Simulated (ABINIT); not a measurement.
**PbTe: geometry relaxation (part 1 of 2)**

System: PbTe (I4/mmm, 2 atoms in the cell).
Method: Kohn-Sham DFT of a periodic cell, PBE, JTH PAW PBE v2.0, no spin polarisation (ABINIT 10.8.3).

The structure derives from an entry of the Crystallography Open Database. The geometry was changed: biaxial strain of -1 %.

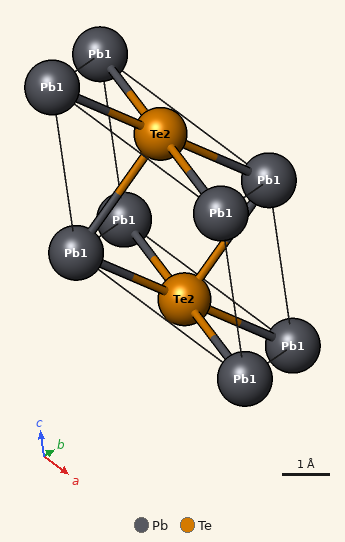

**Figure 1.** The starting structure (ball-and-stick view of the reduced cell, seen slightly off an axis; atoms are numbered from 1 in the order of the input). An atom can appear more than once, as a periodic image.

### The input
```
# Pseudopotentials
pp_dirpath "./"
pseudos "Pb.GGA_PBE-JTH.xml, Te.GGA_PBE-JTH.xml"

# Structure
acell 4.5465348031 4.5465348031 4.5236307798 Angstrom
rprim
     0.0000000000     0.7035445979     0.7106511090
     0.7035445979     0.0000000000     0.7106511090
     0.7071067812     0.7071067812     0.0000000000
ntypat 2
znucl 82 52
natom 2
typat 1 2
xred
     0.0000000000     0.0000000000     0.0000000000
     0.5000000000     0.5000000000     0.5000000000
chkprim 0
chksymtnons 0
tolsym 1.0e-6

# Plane-wave basis
ecut 598.650497 eV
pawecutdg 44.0
pawxcdev 0

# k points
kptopt 1
ngkpt 4 4 4
nshiftk 1
shiftk 0.0 0.0 0.0

# Exchange and correlation
ixc 11

# Bands and occupations
nband 14
occopt 3
tsmear 0.05 eV

# SCF cycle
nstep 100
tolvrs 1.0e-9

# Output
iomode 3
prtwf 0
prtden 0
prteig 0
prtebands 0
enunit 2
prtvol 2

# Relaxation
ionmov 2
ntime 60
tolmxf 5.0e-5
```

Launched with:
```bash
abinit run.abi > log 2>&1
```

### Log
```
.Version 10.8.3 of ABINIT
 Symmetries : space group I4/m m m (#139); Bravais tI (body-center tetrag.)
================================================================================
 Values of the parameters that define the memory need of the present run
     intxc =       0    ionmov =       2      iscf =      17    lmnmax =      18
     lnmax =       6     mgfft =      40  mpssoang =       3    mqgrid =    3001
     natom =       2  nloc_mem =       2    nspden =       1   nspinor =       1
    nsppol =       1      nsym =      16    n1xccc =       1    ntypat =       2
    occopt =       3   xclevel =       2
       mpw =        2206          nfft =       64000          nkpt =          13
 PAW method is used; the additional fine FFT grid is defined by:
   mgfftf=        54    nfftf =    157464
================================================================================
================================================================================

--------------------------------------------------------------------------------
------------- Echo of variables that govern the present computation ------------
--------------------------------------------------------------------------------
 -outvars: echo values of preprocessed input variables --------
            acell      8.5917055998E+00  8.5917055998E+00  8.5484232685E+00 Bohr
              amu      2.07200000E+02  1.27600000E+02
          chkprim           0
      chksymtnons           0
             ecut      2.20000000E+01 Hartree
           enunit           2
           ionmov           2
              ixc          11
         kptrlatt        4    0    0      0    4    0      0    0    4
          kptrlen      3.41936931E+01
            natom           2
            nband          14
            ngfft          40      40      40
          ngfftdg          54      54      54
             nkpt          13
            nstep         100
             nsym          16
            ntime          60
           ntypat           2
           occopt           3
        pawecutdg      4.40000000E+01 Hartree
         pawxcdev           0
           prtden           0
        prtebands           0
           prteig           0
           prtvol           2
            prtwf           0
            rprim      0.0000000000E+00  7.0354459790E-01  7.1065110900E-01
                       7.0354459790E-01  0.0000000000E+00  7.1065110900E-01
                       7.0710678120E-01  7.0710678120E-01  0.0000000000E+00
          spgroup         139
           tolsym      1.00000000E-06
           tolvrs      1.00000000E-09
           tsmear      1.83746611E-03 Hartree
            typat      1  2
           useylm           1
           xangst      0.0000000000E+00  0.0000000000E+00  0.0000000000E+00
                       3.1986900000E+00  3.1986900000E+00  3.2309999999E+00
            xcart      0.0000000000E+00  0.0000000000E+00  0.0000000000E+00
                       6.0446480616E+00  6.0446480616E+00  6.1057051127E+00
             xred      0.0000000000E+00  0.0000000000E+00  0.0000000000E+00
                       5.0000000000E-01  5.0000000000E-01  5.0000000000E-01
            znucl       82.00000   52.00000

================================================================================

 chkinp: Checking input parameters for consistency.

================================================================================
== DATASET  1 ==================================================================

--- !DatasetInfo
iteration_state: {dtset: 1, }
dimensions: {natom: 2, nkpt: 13, mband: 14, nsppol: 1, nspinor: 1, nspden: 1, mpw: 2206, }
cutoff_energies: {ecut:  22.0, pawecutdg:  44.0, }
electrons: {nelect:   2.00000000E+01, charge:   0.00000000E+00, occopt:   3.00000000E+00, tsmear:   1.83746611E-03, }
meta: {optdriver: 0, ionmov: 2, optcell: 0, iscf: 17, paral_kgb: 0, }
...

 Exchange-correlation functional for the present dataset will be:
  GGA: Perdew-Burke-Ernzerhof functional - ixc=11
  J.P.Perdew, K.Burke, M.Ernzerhof, PRL 77, 3865 (1996)

 Real(R)+Recip(G) space primitive vectors, cartesian coordinates (Bohr,Bohr^-1):
 R(1)=  0.0000000  6.0446481  6.1057051  G(1)= -0.0827178  0.0827178  0.0818906
 R(2)=  6.0446481  0.0000000  6.1057051  G(2)=  0.0827178 -0.0827178  0.0818906
 R(3)=  6.0446481  6.0446481  0.0000000  G(3)=  0.0827178  0.0827178 -0.0818906
 Unit cell volume ucvol=  4.4617770E+02 bohr^3
 Angles (23,13,12)=  6.01665059E+01  6.01665059E+01  5.96669882E+01 degrees

 Coarse grid specifications (used for wave-functions):

 getcut: wavevector=  0.0000  0.0000  0.0000  ngfft=  40  40  40
         ecut(hartree)=     22.000   => boxcut(ratio)=   2.20509

 getcut : COMMENT -
  Note that boxcut > 2.2 ; recall that boxcut=Gcut(box)/Gcut(sphere) = 2
  is sufficient for exact treatment of convolution.
  Such a large boxcut is a waste : you could raise ecut
  e.g. ecut=   26.743290 Hartrees makes boxcut=2

 Fine grid specifications (used for densities):

 getcut: wavevector=  0.0000  0.0000  0.0000  ngfft=  54  54  54
         ecut(hartree)=     44.000   => boxcut(ratio)=   2.10562

--- Pseudopotential description ------------------------------------------------
- pspini: atom type   1  psp file is ./Pb.GGA_PBE-JTH.xml
 Pseudopotential format is: paw10
 basis_size (lnmax)=  6 (lmn_size= 18), orbitals=   0   0   1   1   2   2
 Spheres core radius: rc_sph= 2.40264019
 Shapefunction is BESSEL type: shapef(r,l)=aa(1,l)*jl(q(1,l)*r)+aa(2,l)*jl(q(2,l)*r)
 Radius for shape functions =  2.00872932
 Compensation charge density is not taken into account in XC energy/potential

- pspini: atom type   2  psp file is ./Te.GGA_PBE-JTH.xml
 Pseudopotential format is: paw10
 basis_size (lnmax)=  4 (lmn_size=  8), orbitals=   0   0   1   1
 Spheres core radius: rc_sph= 2.31107438
 Shapefunction is SIN type: shapef(r)=[sin(pi*r/rshp)/(pi*r/rshp)]**2
 Radius for shape functions =  2.10488624
 Compensation charge density is not taken into account in XC energy/potential

   2.67418901E+03                                ecore*ucvol(ha*bohr**3)
--------------------------------------------------------------------------------

================================================================================

=== [ionmov= 2] Broyden-Fletcher-Goldfarb-Shanno method (forces)
================================================================================

--- Iteration: ( 1/60) Internal Cycle: (1/1)
--------------------------------------------------------------------------------

---SELF-CONSISTENT-FIELD CONVERGENCE--------------------------------------------

--- !BeginCycle
iteration_state: {dtset: 1, itime: 1, icycle: 1, }
solver: {iscf: 17, nstep: 100, nline: 4, wfoptalg: 10, }
tolerances: {tolvrs: 1.00E-09, }
...

     iter   Etot(hartree)      deltaE(h)  residm     nres2
 ETOT  1  -68.381292956160    -6.838E+01 3.897E+00 3.501E+00
 ETOT  2  -69.564522261896    -1.183E+00 3.117E-01 3.143E+00
 ETOT  3  -69.555704834540     8.817E-03 2.919E-01 8.111E-01
 ETOT  4  -69.553113505699     2.591E-03 9.827E-03 1.438E-01
 ETOT  5  -69.553016483406     9.702E-05 2.233E-03 3.218E-02
 ETOT  6  -69.552952893860     6.359E-05 1.249E-03 6.671E-04
 ETOT  7  -69.552967433595    -1.454E-05 6.612E-04 2.991E-04
 ETOT  8  -69.552969078340    -1.645E-06 2.013E-04 4.803E-05
 ETOT  9  -69.552969132468    -5.413E-08 2.112E-04 1.707E-06
 ETOT 10  -69.552969155189    -2.272E-08 5.215E-05 7.312E-08
 ETOT 11  -69.552969156813    -1.624E-09 4.894E-05 5.096E-09
 ETOT 12  -69.552969156889    -7.539E-11 3.722E-05 3.148E-10

 At SCF step   12       nres2   =  3.15E-10 < tolvrs=  1.00E-09 =>converged.

 Cartesian components of stress tensor (hartree/bohr^3)
  sigma(1 1)= -1.24334096E-04  sigma(3 2)=  3.21862010E-13
  sigma(2 2)= -1.24334096E-04  sigma(3 1)=  3.21861262E-13
  sigma(3 3)= -7.54476227E-05  sigma(2 1)= -6.50229299E-13

--- !ResultsGS
iteration_state: {dtset: 1, itime: 1, icycle: 1, }
comment   : Summary of ground state results
lattice_vectors:
- [  0.0000000,   6.0446481,   6.1057051, ]
- [  6.0446481,   0.0000000,   6.1057051, ]
- [  6.0446481,   6.0446481,   0.0000000, ]
lattice_lengths: [   8.59171,    8.59171,    8.54842, ]
lattice_angles: [ 60.167,  60.167,  59.667, ] # degrees, (23, 13, 12)
lattice_volume:   4.4617770E+02
convergence: {deltae: -7.539E-11, res2:  3.148E-10, residm:  3.722E-05, diffor: null, }
etotal    :  -6.95529692E+01
entropy   :   0.00000000E+00
fermie    :  -1.50745375E-02
cartesian_stress_tensor: # hartree/bohr^3
- [ -1.24334096E-04,  -6.50229299E-13,   3.21861262E-13, ]
- [ -6.50229299E-13,  -1.24334096E-04,   3.21862010E-13, ]
- [  3.21861262E-13,   3.21862010E-13,  -7.54476227E-05, ]
pressure_GPa:   3.1786E+00
xred      :
- [  0.0000E+00,   0.0000E+00,   0.0000E+00, Pb]
- [  5.0000E-01,   5.0000E-01,   5.0000E-01, Te]
cartesian_forces: # hartree/bohr
- [ -0.00000000E+00,  -0.00000000E+00,  -0.00000000E+00, ]
- [ -0.00000000E+00,  -0.00000000E+00,  -0.00000000E+00, ]
force_length_stats: {min:   0.00000000E+00, max:   0.00000000E+00, mean:   0.00000000E+00, }
...

 Integrated electronic density in atomic spheres:
 ------------------------------------------------
 Atom  Sphere_radius  Integrated_density
    1        2.40264         11.35183762
    2        2.31107          3.13764229

---OUTPUT-----------------------------------------------------------------------

 Cartesian coordinates (xcart) [bohr]
  0.00000000000000E+00  0.00000000000000E+00  0.00000000000000E+00
  6.04464806161096E+00  6.04464806161096E+00  6.10570511267598E+00
 Reduced coordinates (xred)
  0.00000000000000E+00  0.00000000000000E+00  0.00000000000000E+00
  5.00000000000000E-01  5.00000000000000E-01  5.00000000000000E-01
 Cartesian forces (fcart) [Ha/bohr]; max,rms= 0.00000E+00 0.00000E+00 (free atoms)
 -0.00000000000000E+00 -0.00000000000000E+00 -0.00000000000000E+00
 -0.00000000000000E+00 -0.00000000000000E+00 -0.00000000000000E+00
 Gradient of E wrt nuclear positions in reduced coordinates (gred)
  0.00000000000000E+00  0.00000000000000E+00  0.00000000000000E+00
  0.00000000000000E+00  0.00000000000000E+00  0.00000000000000E+00
 Total energy (etotal) [Ha]= -6.95529691568885E+01

 At Broyd/MD step   1, gradients are converged :
  max grad (force/stress) = 0.0000E+00 < tolmxf= 5.0000E-05 ha/bohr (free atoms)

================================================================================

 ----iterations are completed or convergence reached----
```

Timing: the PBE relaxation behind this (2 atoms in its input) took 17 s (wall time) on one thread of Arm Neoverse V1. The host was shared with other jobs, which can slow a run.
